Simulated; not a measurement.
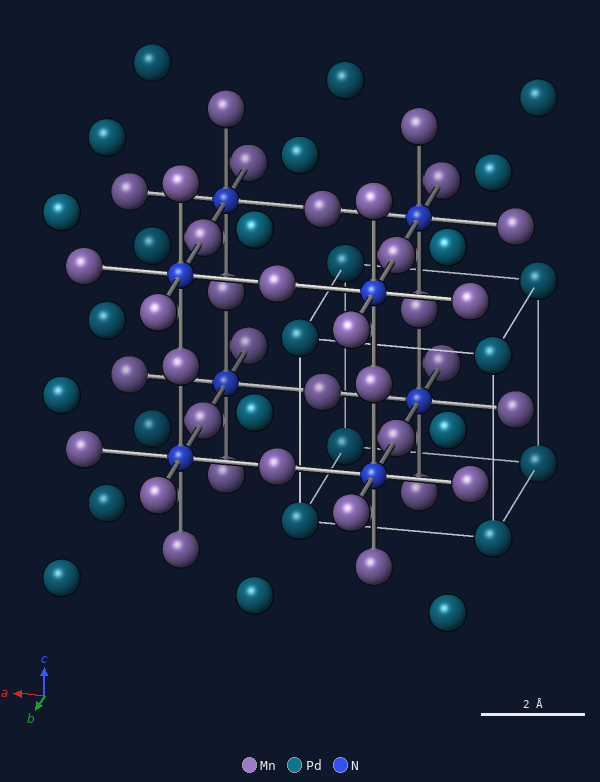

*The structure as given in the input (ball-and-stick view of the cell of the calculation, repeated 2 × 2 × 2, seen at an oblique angle). An atom can appear more than once, as a periodic image.*

**Single-point calculation of Mn3PdN**

System: Mn3PdN (Pm-3m, 5 atoms in the cell).
Method: DFT PBE, scalar-relativistic, plane waves, PAW, no spin polarisation.

The structure derives from an entry of the Crystallography Open Database. It belongs to a series of runs on one base structure; here: volume nm: 0.92 V/V0.

## What the program printed
```
Engine: dft, x86_64-unknown-linux-gnu
Pseudopotentials: kind: paw
Pseudopotential: Mn, paw, valence charge 15, recommended cutoff 420 eV (normal), Mn.paw
Pseudopotential: Pd, paw, valence charge 18, recommended cutoff 420 eV (normal), Pd.paw
Pseudopotential: N, paw, valence charge 5, recommended cutoff 420 eV (normal), N.paw
Functional definition: PBE
  parameter kappa = 0.804
  parameter beta = 0.06672455060314922
  exchange = pbe_x(kappa = kappa, mu = beta*pi^2/3)
  correlation = pbe_c(beta = beta)
Crystal: 5 atoms, lattice volume = 57.958 Å³
Basis set: ecut = 420 eV, 1141 PW (Γ), exchange–correlation on 54×54×54 points (8 copies of the dense FFT grid, shifted against one another)
Bands: 41, of which v1, the nominal top of the filled ones, is band 34 counted from 1 (33 counted from 0)
Symmetry: 48 space group operations
Space group: Pm-3m (ITA 221), of the structure as read, at distance tolerance 3.9e-5 Å
k-points: 56 of 1000
Non-local potential: Mn, projectors of the file, l = 0: 3, l = 1: 2, l = 2: 3, l = 3: 1
Non-local potential: Pd, projectors of the file, l = 0: 2, l = 1: 2, l = 2: 2, l = 3: 1
Non-local potential: N, projectors of the file, l = 0: 2, l = 1: 2, l = 2: 1
PAW form: soft (Blöchl's): semilocal exchange-correlation on the pseudo side does not see the compensation charge
PAW one-centre angular grid: Mn, 590 points (default); XC on 64 Gauss nodes
PAW one-centre angular grid: Pd, 590 points (default); XC on 64 Gauss nodes
PAW one-centre angular grid: N, 110 points (default); XC on 64 Gauss nodes
Initial density: superposition of atomic densities (neutral atoms: chi_scale 0, normalization atom), corrected by the library's trained network
Initial wavefunctions: pseudopotential atomic-orbital guess
Functional: x = pbe(κ = 0.804, μ = 0.2195149727645171), c = pbe(β = 0.06672455060314922)
SCF iter   1: F=—  HF=-19053.583711 eV  |F-HF|=—  |Δ(HF+E_count)|=         —  Δρ=8.07e-3  dr2=4.42e-2  ethr=1.77e-3  ⟨swp⟩=4.8  Hψ=7450  notcnv=0
preconditioner: auto → Kerker (q_TF=auto, 2.802 Å⁻¹)  [metal: Δε(μ)=0.008 eV  Ē_g=4.797 eV  σ=0.100 eV  W_gap=0.05  n_scr=18 (ndim 8)  ℏωp=29.3 eV  f_vac=0.000  D(μ)=7.19/eV (n_scr^D=92)]
SCF iter   2: F=—  HF=-19053.581495 eV  |F-HF|=—  |Δ(HF+E_count)|=   2.22e-3  Δρ=3.46e-3  dr2=7.33e-3  ethr=6.51e-5  ⟨swp⟩=1.3  Hψ=2797  notcnv=0
SCF iter   3: F=—  HF=-19053.581128 eV  |F-HF|=—  |Δ(HF+E_count)|=   3.68e-4  Δρ=9.38e-4  dr2=4.67e-4  ethr=1.08e-5  ⟨swp⟩=1.4  Hψ=2342  notcnv=0
SCF iter   4: F=—  HF=-19053.581089 eV  |F-HF|=—  |Δ(HF+E_count)|=   3.82e-5  Δρ=2.49e-4  dr2=2.93e-5  ethr=6.87e-7  ⟨swp⟩=2.0  Hψ=3104  notcnv=0
SCF iter   5: F=—  HF=-19053.581335 eV  |F-HF|=—  |Δ(HF+E_count)|=   2.46e-4  Δρ=8.67e-5  dr2=3.58e-6  ethr=4.31e-8  ⟨swp⟩=2.3  Hψ=3728  notcnv=0
SCF iter   6: F=—  HF=-19053.581335 eV  |F-HF|=—  |Δ(HF+E_count)|=   4.42e-7  Δρ=2.51e-5  dr2=3.33e-7  ethr=5.27e-9  ⟨swp⟩=2.3  Hψ=3402  notcnv=0
SCF iter   7: F=-19053.581335 eV  HF=-19053.581335 eV  |F-HF|=2.54e-8  |Δ(HF+E_count)|=   1.19e-8  Δρ=6.01e-6  dr2=2.96e-8  ethr=1.47e-10  ⟨swp⟩=9.9  Hψ=15309  notcnv=0
SCF 1 converged in 7 iterations: F = -19053.581335 eV  dr2 = 2.96e-8
  greatest PAW one-centre occupation: 1.000 electrons in one spin orbital (limit 2), on the Mn atom at site 1 (counted from 0), in its partial waves of l = 0
SCF converged after 7 iterations
Free energy (F): -19053.581335 eV
Harris-Foulkes:  -19053.581335 eV  (|F-HF|=2.54e-8)
Internal energy: -19053.545640 eV  (E = F + TS)
E sigma→0 (E₀):  -19053.563487 eV
Entropy (-TS):   -0.035695 eV (-7.139 meV/atom)
Fermi energy:    17.590109 eV
--- Per-component energies (eV) ---
  E_band       = -750.926796
  E_kinetic    = 1559.768988
  E_local      = -7225.598352  (includes V_loc(G=0)·N_el)
  E_nonlocal   = 977.670680
  E_hartree    = 2948.862770
  E_xc         = -570.930879
  E_vxc        = -726.321088  (∫ρ·V_xc dr)
  E_paw        = -7770.357477  (= ΣΔE_a)
  E_vpaw       = -1234.177049  (= ΣTr[D̂ρ^β])
  E_aug_tail   = 0.000316  (compensation charges beyond the density's cutoff)
  E_ewald      = -8972.961685
  E_smearing   = -0.035695  (= −TS)
  E_closure    = 0.000000  (closes the sum)
  Σ components = -19053.581335   (vs F -19053.581335, Δ=0.00e0)
--- Forces (eV/Å), atoms counted from 1 ---
  atom   1  Mn     0.00000000     0.00000000    -0.00000000
  atom   2  Mn     0.00000000    -0.00000000    -0.00000000
  atom   3  Mn     0.00000000     0.00000000     0.00000000
  atom   4  Pd     0.00000000    -0.00000000    -0.00000000
  atom   5  N      0.00000000     0.00000000     0.00000000
  max |Σ_I F_I| component: 1.08e-28 eV/Å
--- Stress (GPa, compression-positive) ---
      -17.247870       0.000000       0.000000
       -0.000000     -17.247870       0.000000
        0.000000       0.000000     -17.247870
  P = ⅓ Tr σ = -17.2479 GPa (-172.479 kbar)
--- Band table (eV; the first three rows and the last of 56) ---
  k-point 0: bands = ["-67.0810", "-61.8189", "-61.7709", "-61.7709", "-32.7935", "-32.7935", "-32.7935", "-30.7820", "-30.7820", "-30.7820", "-30.4376", "-30.4376", "-30.4376", "-30.4304", "-30.4304", "-30.4304", "0.4758", "11.2963", "12.9077", "12.9077", "12.9596", "12.9596", "12.9596", "13.4819", "13.4819", "13.4819", "15.7717", "15.7717", "15.7717", "17.1048", "17.1048", "17.7146", "17.7146", "18.3064", "18.3064", "18.3064", "18.4737", "18.4884", "18.4884", "18.4884", "20.9353"]
  k-point 1: bands = ["-67.0810", "-61.8179", "-61.7719", "-61.7709", "-32.7932", "-32.7932", "-32.7932", "-30.7807", "-30.7807", "-30.7797", "-30.4384", "-30.4384", "-30.4378", "-30.4340", "-30.4313", "-30.4313", "0.5221", "11.3317", "12.6585", "12.7807", "12.7807", "12.9597", "13.0501", "13.5195", "13.6813", "13.6813", "15.7207", "15.8117", "15.8117", "17.1041", "17.1275", "17.6865", "17.7266", "18.1562", "18.1562", "18.3052", "18.4237", "18.4669", "18.4669", "18.4885", "20.9969"]
  k-point 2: bands = ["-67.0809", "-61.8149", "-61.7749", "-61.7709", "-32.7927", "-32.7924", "-32.7924", "-30.7771", "-30.7771", "-30.7735", "-30.4438", "-30.4409", "-30.4409", "-30.4384", "-30.4333", "-30.4333", "0.6474", "11.2475", "12.3839", "12.5062", "12.5062", "13.1022", "13.2161", "13.6266", "14.0280", "14.0280", "15.5781", "15.8932", "15.8932", "16.9812", "17.1939", "17.6062", "17.6345", "17.8130", "17.8130", "18.2839", "18.3022", "18.4113", "18.4113", "18.4889", "21.1639"]
  k-point 55: bands = ["-67.0806", "-61.7868", "-61.7868", "-61.7868", "-32.7987", "-32.7987", "-32.7987", "-30.9629", "-30.6494", "-30.6494", "-30.5277", "-30.5277", "-30.5277", "-30.3722", "-30.3722", "-30.3722", "2.1235", "9.7780", "9.7780", "9.7780", "13.7553", "13.7553", "13.7553", "13.9076", "14.8606", "14.8606", "16.3926", "16.3926", "16.3926", "17.5750", "17.5750", "17.5750", "17.5942", "17.5942", "17.5942", "18.2072", "18.2072", "18.3677", "18.3677", "18.3677", "20.7476"]
```

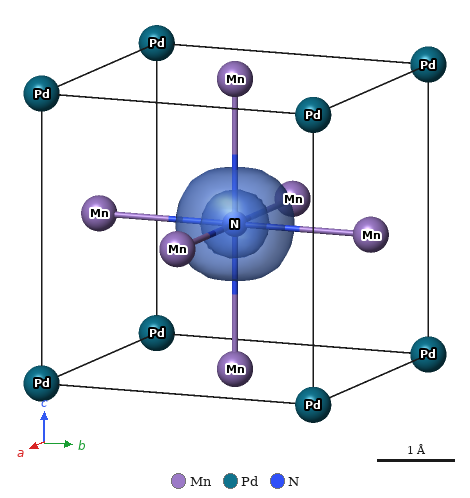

*Isosurface of the ELF at 0.7 (blue), seen slightly off an axis. Only the valence region is drawn (cores and ρ < 0.01 e/Å³ removed). Sticks mark near contacts. The outline is the cell set on symmetry axes.*

Along the contacts the grid gives the following. Mn–N (1.93 Å): the ELF is about 0.25 at the midpoint (a polar contact without a shared pair, in a metal). Mn–Pd (2.74 Å): the ELF is about 0.30 at the midpoint; no localised pair between them. Core electrons are frozen (PAW), so the fields are smoothed inside the atomic spheres.

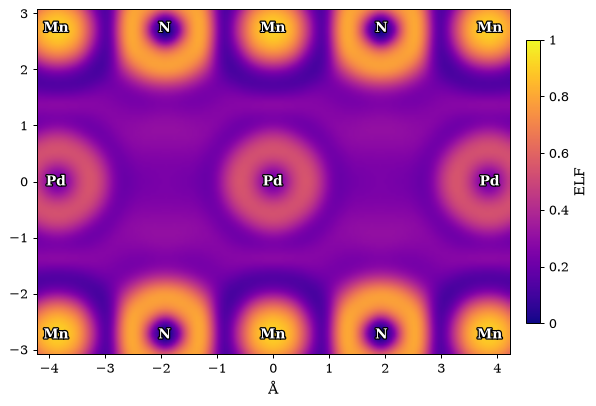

*ELF on the (101) plane of the conventional cell.*

Mn–N (1.93 Å): the ELF is about 0.25 at the midpoint; a polar contact without a shared pair, in a metal. Mn–Pd (2.74 Å): the ELF is about 0.30 at the midpoint; no shared electron pair. The strong features right at Mn and Pd lie inside the PAW spheres (semicore, d or f shells) and say nothing about bonding.

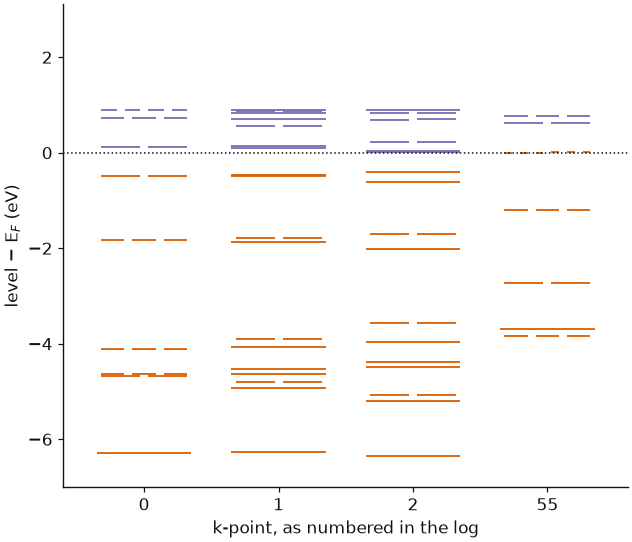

*Kohn–Sham levels near the Fermi level (dotted) at the few k-points that the log prints; levels within 0.02 eV of each other stand side by side.*

The system is metallic on the full mesh.

This output came from the following input.

## The input
```yaml
crystal:
  lattice:
    - [3.8699309395, 0.0, 0.0]
    - [0.0, 3.8699309395, 0.0]
    - [0.0, 0.0, 3.8699309395]
  atoms:
    - { symbol: Mn, position: [0.0, 0.5, 0.5] }
    - { symbol: Mn, position: [0.5, 0.0, 0.5] }
    - { symbol: Mn, position: [0.5, 0.5, 0.0] }
    - { symbol: Pd, position: [0.0, 0.0, 0.0] }
    - { symbol: "N", position: [0.5, 0.5, 0.5] }
basis:
  ecutwfc: 420
kpoints:
  mp_grid: { grid: [10, 10, 10] }
hamiltonian:
  xc: pbe
scf:
  occupations: { method: gaussian, width: 0.1 }
  lower_state_search: "off"
output:
  forces: true
  stress: true
  eigenvalues: true
  write_density: true
  write_potential: true
  elf: true
  volumetric_format: npy
```

Launch command:
```bash
dft run input.yaml --threads 1 --pin off --max-ram 2560MiB --backend cpu --events-out ev --progress --plain --runs-dir out
```

## Summary

- outcome: converged
- space group (tolerance 0.01 Å): Pm-3m (221)
- electrons treated: 68
- free energy: −19053.5813 eV
- Fermi energy: 17.590 eV
- gap on the k-point mesh: none (metallic)
- pressure: −17.25 GPa
- largest force (length of the vector): under 0.001 eV/Å
- hardware: 1 thread of AMD EPYC (Zen 3), 24 GiB of memory available, shared host
- wall time: 7.2 s
- peak memory: 0.43 GiB

## Remarks

The run has no spin polarisation, so a magnetic state may lie lower. The cell is under a tension of 17.2 GPa at this level, so it is not at its equilibrium volume.
